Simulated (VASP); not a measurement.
# Density of states of TiSi₂

TiSi₂ in the orthorhombic space group Fddd, a = 4.760 Å, b = 8.175 Å and c = 8.503 Å. A PBEsol calculation by VASP (a plane-wave cutoff of 450 eV and 16 × 16 × 16 k-points). The cell was relaxed with PBEsol. Zero is the Fermi level.

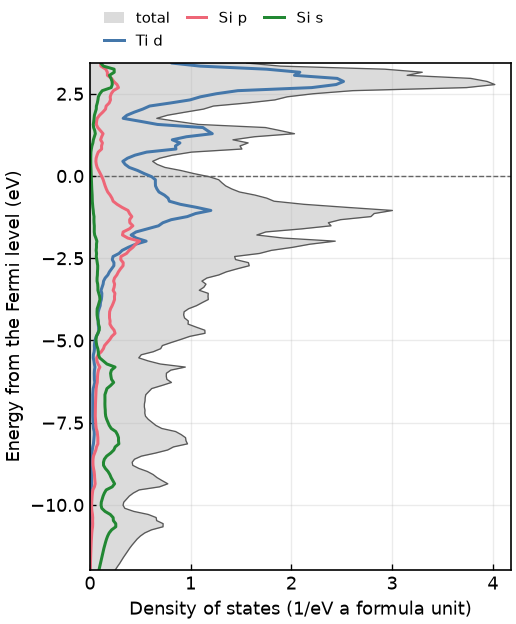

At the Fermi level there are 1.1 states per eV and formula unit. Free of electron–phonon enhancement, the electronic heat capacity that goes with it has γ = 2.7 mJ/(mol K²). What lies between the atoms' spheres is in the total alone.

Run time: 43 min on 2 MPI ranks of Intel Xeon Platinum 8488C (Sapphire Rapids), shared host (VASP, SCF and DOS, PBEsol, TiSi2, 6 atoms, k-mesh 16×16×16, cutoff 450 eV).
